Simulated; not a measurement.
# CH4FNOSi: molecular dynamics (part 1 of 2)

CH4FNOSi, computed with RKS BLYP-d4/6-31G*.

The geometry comes from this level: PBE0-D4/def2-TZVP. Figures and captions count atoms from 1; the log counts them from 0 in places.

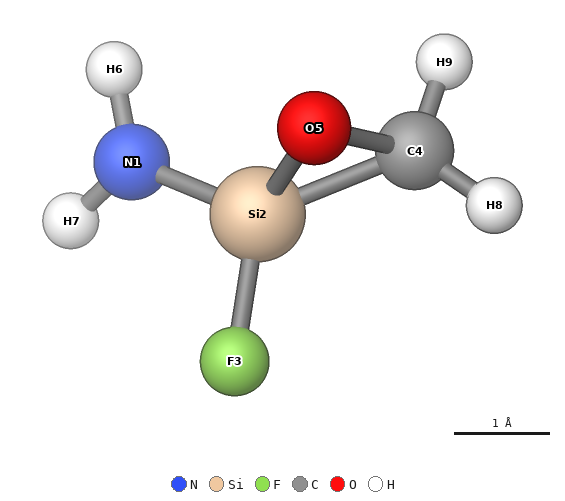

Figure 1. The starting structure (ball-and-stick view, seen at a tilt; atoms are numbered from 1 in the order of the input).

### Results in brief

```tsv
quantity	value
outcome	finished
mean temperature over the second half	692 K
trajectory	50 steps, 25 fs
ensemble	nvt_nose_hoover
temperature in the input	1500 K
time step	0.5 fs
potential energy (last step)	−15232.5315 eV
mean-field energy (last step)	−15232.1391 eV
dispersion energy (last step)	−0.3924 eV
SCF solution under orbital rotations (last step)	stable
largest force (length of the vector) (last step)	6.136 eV/Å
dipole moment (last step)	2.63 D
hardware	2 threads of Intel Xeon, 15 GiB of memory available, shared host
wall time	36 s (CPU time 69 s)
peak memory	0.14 GiB
```

### Notes

So short a trajectory is not equilibrated. The temperature stays far from the 1500 K of the thermostat over the second half: the run isn't equilibrated.

### Input file
```yaml
crystal:
  periodic: [false, false, false]
  atoms:
    - {symbol: N, position_ang: [0.705098, 1.175196, -0.959422]}
    - {symbol: Si, position_ang: [0.282140, -0.293784, -0.272977]}
    - {symbol: F, position_ang: [1.407582, -1.318453, -0.715455]}
    - {symbol: C, position_ang: [-0.738622, -0.656616, 1.149139]}
    - {symbol: O, position_ang: [-1.275087, -0.758118, -0.276496]}
    - {symbol: H, position_ang: [0.094675, 1.972809, -0.965739]}
    - {symbol: H, position_ang: [1.617322, 1.356215, -1.338995]}
    - {symbol: H, position_ang: [-0.733980, -1.625681, 1.643892]}
    - {symbol: H, position_ang: [-1.270527, 0.102230, 1.718953]}
basis:
  gaussian: {orbitals: "6-31G*"}
hamiltonian: {xc: {name: BLYP}, dispersion: d4}
md: {timestep: 0.5 fs, n_steps: 50, ensemble: nvt_nose_hoover, temperature: 1500, initial_velocities: maxwell_boltzmann, seed: 660}
```

Launch command:
```bash
dft run in.yaml --threads 2 --pin off --events-out ev --progress --plain --max-ram 4352MiB
```

### The program's output
```
Functional definition: BLYP
  name "BLYP"
  cite "Becke, Phys. Rev. A 38, 3098 (1988) doi:10.1103/PhysRevA.38.3098"
  cite "Lee, Yang & Parr, Phys. Rev. B 37, 785 (1988) doi:10.1103/PhysRevB.37.785"
  parameter beta = 0.0042
  parameter a = 0.04918
  parameter b = 0.132
  parameter c = 0.2533
  parameter d = 0.349
  exchange = b88_x(beta = beta)
  correlation = lyp_c(a = a, b = b, c = c, d = d)
988 factors; their error is unknown
mean field evaluation 1: about -15218.8237 eV, gradient 8.6e1 eV
mean field evaluation 2: about -15182.9482 eV, gradient 1.5e2 eV
mean field evaluation 4: about -15232.9224 eV, gradient 1.1e1 eV
mean field evaluation 8: about -15233.1283 eV, gradient 4.9e-2 eV
mean field evaluation 16: about -15233.0565 eV, gradient 3.9e-5 eV
mean field -15233.05654142 eV, -559.8045025607 hartree, gradient 3.9e-5 eV, S^2 0.000000; 0 other end points of the search recorded, 0 dependent functions left out
the calculation of the forces begins
reference -15233.05682997 eV, -559.8045131648 hartree; 24, 24 occupied and 63, 63 virtual orbitals, 988 factors
md step     0: t =     0.00 fs  T =  1500.0 K  F+E_penalty+E_count = -15233.45508985 eV  E_kin = 1.357230 eV  conserved = -15232.09785986 eV  (28 SCF iters)
these checks for a lower state are left out or cut short: starts, cluster_reference, orbital_swaps, neighbouring_geometries, increment
988 factors; their error is unknown
mean field -15233.03123207 eV, -559.8035724592 hartree, gradient 1.1e-5 eV, S^2 0.000000; 0 other end points of the search recorded, 0 dependent functions left out
the calculation of the forces begins
reference -15233.03152060 eV, -559.8035830624 hartree; 24, 24 occupied and 63, 63 virtual orbitals, 988 factors
md step     1: t =     0.50 fs  T =  1471.4 K  F+E_penalty+E_count = -15233.42931935 eV  E_kin = 1.331362 eV  conserved = -15232.09795788 eV  (31 SCF iters, 3 dispersion substeps)
[... from here on the SCF iterations and repeated set-up lines of each step are left out, up to the last step ...]
md step     2: t =     1.00 fs  T =  1363.2 K  F+E_penalty+E_count = -15233.32916155 eV  E_kin = 1.233421 eV  conserved = -15232.09574204 eV  (30 SCF iters, 3 dispersion substeps)
md step     3: t =     1.50 fs  T =  1215.3 K  F+E_penalty+E_count = -15233.19162968 eV  E_kin = 1.099610 eV  conserved = -15232.09202815 eV  (31 SCF iters, 3 dispersion substeps)
md step     4: t =     2.00 fs  T =  1088.9 K  F+E_penalty+E_count = -15233.07441363 eV  E_kin = 0.985278 eV  conserved = -15232.08916023 eV  (31 SCF iters, 3 dispersion substeps)
md step     5: t =     2.50 fs  T =  1030.4 K  F+E_penalty+E_count = -15233.02136382 eV  E_kin = 0.932309 eV  conserved = -15232.08910734 eV  (31 SCF iters, 3 dispersion substeps)
md step     6: t =     3.00 fs  T =  1042.5 K  F+E_penalty+E_count = -15233.03454163 eV  E_kin = 0.943295 eV  conserved = -15232.09134059 eV  (31 SCF iters, 3 dispersion substeps)
md step     7: t =     3.50 fs  T =  1091.3 K  F+E_penalty+E_count = -15233.08098518 eV  E_kin = 0.987429 eV  conserved = -15232.09370755 eV  (32 SCF iters, 3 dispersion substeps)
md step     8: t =     4.00 fs  T =  1136.5 K  F+E_penalty+E_count = -15233.12298101 eV  E_kin = 1.028359 eV  conserved = -15232.09484711 eV  (32 SCF iters, 3 dispersion substeps)
md step     9: t =     4.50 fs  T =  1154.5 K  F+E_penalty+E_count = -15233.13916132 eV  E_kin = 1.044620 eV  conserved = -15232.09485492 eV  (31 SCF iters, 3 dispersion substeps)
md step    10: t =     5.00 fs  T =  1139.8 K  F+E_penalty+E_count = -15233.12524184 eV  E_kin = 1.031271 eV  conserved = -15232.09438571 eV  (31 SCF iters, 3 dispersion substeps)
md step    11: t =     5.50 fs  T =  1096.5 K  F+E_penalty+E_count = -15233.08549099 eV  E_kin = 0.992148 eV  conserved = -15232.09386764 eV  (31 SCF iters, 3 dispersion substeps)
md step    12: t =     6.00 fs  T =  1031.9 K  F+E_penalty+E_count = -15233.02638980 eV  E_kin = 0.933687 eV  conserved = -15232.09334556 eV  (31 SCF iters, 3 dispersion substeps)
md step    13: t =     6.50 fs  T =   954.4 K  F+E_penalty+E_count = -15232.95547621 eV  E_kin = 0.863558 eV  conserved = -15232.09268545 eV  (32 SCF iters, 3 dispersion substeps)
md step    14: t =     7.00 fs  T =   875.2 K  F+E_penalty+E_count = -15232.88282465 eV  E_kin = 0.791882 eV  conserved = -15232.09183945 eV  (32 SCF iters, 3 dispersion substeps)
md step    15: t =     7.50 fs  T =   808.5 K  F+E_penalty+E_count = -15232.82145933 eV  E_kin = 0.731530 eV  conserved = -15232.09096061 eV  (31 SCF iters, 3 dispersion substeps)
md step    16: t =     8.00 fs  T =   769.0 K  F+E_penalty+E_count = -15232.78493784 eV  E_kin = 0.695811 eV  conserved = -15232.09030156 eV  (32 SCF iters, 3 dispersion substeps)
md step    17: t =     8.50 fs  T =   767.7 K  F+E_penalty+E_count = -15232.78340868 eV  E_kin = 0.694676 eV  conserved = -15232.09006407 eV  (31 SCF iters, 3 dispersion substeps)
md step    18: t =     9.00 fs  T =   808.4 K  F+E_penalty+E_count = -15232.82034811 eV  E_kin = 0.731475 eV  conserved = -15232.09038130 eV  (30 SCF iters, 3 dispersion substeps)
md step    19: t =     9.50 fs  T =   885.1 K  F+E_penalty+E_count = -15232.89050226 eV  E_kin = 0.800887 eV  conserved = -15232.09133290 eV  (32 SCF iters, 3 dispersion substeps)
md step    20: t =    10.00 fs  T =   981.5 K  F+E_penalty+E_count = -15232.97896140 eV  E_kin = 0.888067 eV  conserved = -15232.09285884 eV  (32 SCF iters, 3 dispersion substeps)
md step    21: t =    10.50 fs  T =  1072.1 K  F+E_penalty+E_count = -15233.06247874 eV  E_kin = 0.970056 eV  conserved = -15232.09467538 eV  (32 SCF iters, 3 dispersion substeps)
md step    22: t =    11.00 fs  T =  1127.7 K  F+E_penalty+E_count = -15233.11412890 eV  E_kin = 1.020405 eV  conserved = -15232.09630049 eV  (31 SCF iters, 3 dispersion substeps)
md step    23: t =    11.50 fs  T =  1123.8 K  F+E_penalty+E_count = -15233.11102969 eV  E_kin = 1.016859 eV  conserved = -15232.09709067 eV  (31 SCF iters, 3 dispersion substeps)
md step    24: t =    12.00 fs  T =  1051.4 K  F+E_penalty+E_count = -15233.04437910 eV  E_kin = 0.951323 eV  conserved = -15232.09632150 eV  (31 SCF iters, 3 dispersion substeps)
md step    25: t =    12.50 fs  T =   928.0 K  F+E_penalty+E_count = -15232.92976994 eV  E_kin = 0.839675 eV  conserved = -15232.09368777 eV  (31 SCF iters, 3 dispersion substeps)
md step    26: t =    13.00 fs  T =   799.7 K  F+E_penalty+E_count = -15232.80988758 eV  E_kin = 0.723553 eV  conserved = -15232.09022802 eV  (31 SCF iters, 3 dispersion substeps)
md step    27: t =    13.50 fs  T =   722.0 K  F+E_penalty+E_count = -15232.73745639 eV  E_kin = 0.653319 eV  conserved = -15232.08831143 eV  (32 SCF iters, 3 dispersion substeps)
md step    28: t =    14.00 fs  T =   724.9 K  F+E_penalty+E_count = -15232.74096702 eV  E_kin = 0.655937 eV  conserved = -15232.08948863 eV  (32 SCF iters, 3 dispersion substeps)
md step    29: t =    14.50 fs  T =   790.6 K  F+E_penalty+E_count = -15232.80316909 eV  E_kin = 0.715308 eV  conserved = -15232.09263547 eV  (32 SCF iters, 3 dispersion substeps)
md step    30: t =    15.00 fs  T =   869.2 K  F+E_penalty+E_count = -15232.87662436 eV  E_kin = 0.786436 eV  conserved = -15232.09532735 eV  (31 SCF iters, 3 dispersion substeps)
md step    31: t =    15.50 fs  T =   914.7 K  F+E_penalty+E_count = -15232.91836880 eV  E_kin = 0.827656 eV  conserved = -15232.09626028 eV  (31 SCF iters, 3 dispersion substeps)
md step    32: t =    16.00 fs  T =   907.1 K  F+E_penalty+E_count = -15232.91049452 eV  E_kin = 0.820805 eV  conserved = -15232.09567046 eV  (31 SCF iters, 3 dispersion substeps)
md step    33: t =    16.50 fs  T =   851.6 K  F+E_penalty+E_count = -15232.85856691 eV  E_kin = 0.770575 eV  conserved = -15232.09440705 eV  (30 SCF iters, 3 dispersion substeps)
md step    34: t =    17.00 fs  T =   766.4 K  F+E_penalty+E_count = -15232.77978027 eV  E_kin = 0.693441 eV  conserved = -15232.09317061 eV  (30 SCF iters, 3 dispersion substeps)
md step    35: t =    17.50 fs  T =   671.2 K  F+E_penalty+E_count = -15232.69234845 eV  E_kin = 0.607330 eV  conserved = -15232.09223531 eV  (30 SCF iters, 3 dispersion substeps)
md step    36: t =    18.00 fs  T =   582.4 K  F+E_penalty+E_count = -15232.61090151 eV  E_kin = 0.526965 eV  conserved = -15232.09150642 eV  (30 SCF iters, 3 dispersion substeps)
md step    37: t =    18.50 fs  T =   513.2 K  F+E_penalty+E_count = -15232.54725550 eV  E_kin = 0.464332 eV  conserved = -15232.09081646 eV  (31 SCF iters, 3 dispersion substeps)
md step    38: t =    19.00 fs  T =   475.6 K  F+E_penalty+E_count = -15232.51234254 eV  E_kin = 0.430316 eV  conserved = -15232.09022660 eV  (29 SCF iters, 3 dispersion substeps)
md step    39: t =    19.50 fs  T =   479.1 K  F+E_penalty+E_count = -15232.51504337 eV  E_kin = 0.433504 eV  conserved = -15232.09005059 eV  (31 SCF iters, 3 dispersion substeps)
md step    40: t =    20.00 fs  T =   525.9 K  F+E_penalty+E_count = -15232.55760331 eV  E_kin = 0.475879 eV  conserved = -15232.09057933 eV  (31 SCF iters, 3 dispersion substeps)
md step    41: t =    20.50 fs  T =   606.7 K  F+E_penalty+E_count = -15232.63150719 eV  E_kin = 0.548959 eV  conserved = -15232.09180711 eV  (31 SCF iters, 3 dispersion substeps)
md step    42: t =    21.00 fs  T =   700.7 K  F+E_penalty+E_count = -15232.71770623 eV  E_kin = 0.634013 eV  conserved = -15232.09343701 eV  (32 SCF iters, 3 dispersion substeps)
md step    43: t =    21.50 fs  T =   780.8 K  F+E_penalty+E_count = -15232.79122896 eV  E_kin = 0.706456 eV  conserved = -15232.09508432 eV  (32 SCF iters, 3 dispersion substeps)
md step    44: t =    22.00 fs  T =   820.1 K  F+E_penalty+E_count = -15232.82743282 eV  E_kin = 0.742021 eV  conserved = -15232.09635403 eV  (32 SCF iters, 3 dispersion substeps)
md step    45: t =    22.50 fs  T =   799.7 K  F+E_penalty+E_count = -15232.80869851 eV  E_kin = 0.723589 eV  conserved = -15232.09670847 eV  (32 SCF iters, 3 dispersion substeps)
md step    46: t =    23.00 fs  T =   718.0 K  F+E_penalty+E_count = -15232.73293583 eV  E_kin = 0.649682 eV  conserved = -15232.09548412 eV  (32 SCF iters, 3 dispersion substeps)
md step    47: t =    23.50 fs  T =   600.0 K  F+E_penalty+E_count = -15232.62268805 eV  E_kin = 0.542930 eV  conserved = -15232.09255232 eV  (33 SCF iters, 3 dispersion substeps)
md step    48: t =    24.00 fs  T =   496.1 K  F+E_penalty+E_count = -15232.52489277 eV  E_kin = 0.448865 eV  conserved = -15232.08930737 eV  (32 SCF iters, 3 dispersion substeps)
md step    49: t =    24.50 fs  T =   458.0 K  F+E_penalty+E_count = -15232.48884300 eV  E_kin = 0.414365 eV  conserved = -15232.08819426 eV  (32 SCF iters, 3 dispersion substeps)
these checks for a lower state are left out or cut short: starts, cluster_reference, orbital_swaps, neighbouring_geometries, increment
988 factors; their error is unknown
mean field -15232.13881055 eV, -559.7707765733 hartree, gradient 1.6e-5 eV, S^2 0.000000; 0 other end points of the search recorded, 0 dependent functions left out
the calculation of the forces begins
reference -15232.13909209 eV, -559.7707869195 hartree; 24, 24 occupied and 63, 63 virtual orbitals, 988 factors
988 factors; their error is unknown
mean field evaluation 416: about -15232.2129 eV, gradient 5.3e-1 eV
mean field -15232.13881055 eV, -559.7707765733 hartree, gradient 2.0e-5 eV, S^2 0.000000; 1 other end points of the search recorded, 0 dependent functions left out
the calculation of the forces begins
reference -15232.13909209 eV, -559.7707869195 hartree; 24, 24 occupied and 63, 63 virtual orbitals, 988 factors
md step    50: t =    25.00 fs  T =   503.1 K  F+E_penalty+E_count = -15232.53120263 eV  E_kin = 0.455222 eV  conserved = -15232.09015288 eV  (29 SCF iters, 3 dispersion substeps)
```
